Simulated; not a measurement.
# La₃AlN: vibrational heat capacity

La₃AlN (space group Pm3̄m, No. 221); a = 5.027 Å. The phonons behind the curve were computed with PBEsol by density-functional perturbation theory on 2 × 2 × 2 wavevectors, at the computed lattice constants.

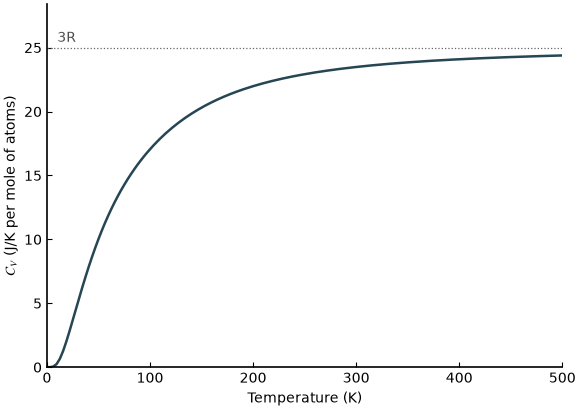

At 300 K the heat capacity is 23.5 J/K per mole of atoms, 94 % of the classical 3R = 24.9. It passes half of the classical value at 63 K. The highest phonon frequency is 386 cm⁻¹, which corresponds to 555 K: far below that temperature the stiffest modes are hardly excited. All of this is harmonic, at constant volume.

The run says nothing on whether this crystal structure is the stable one.

Cost of the run (DFPT phonons, PBEsol, La3AlN, 5 atoms, k-mesh 8×8×8, cutoff 420 eV, q-mesh 2×2×2): 6.7 min of wall time on 4 threads of Arm Neoverse V1, shared host.
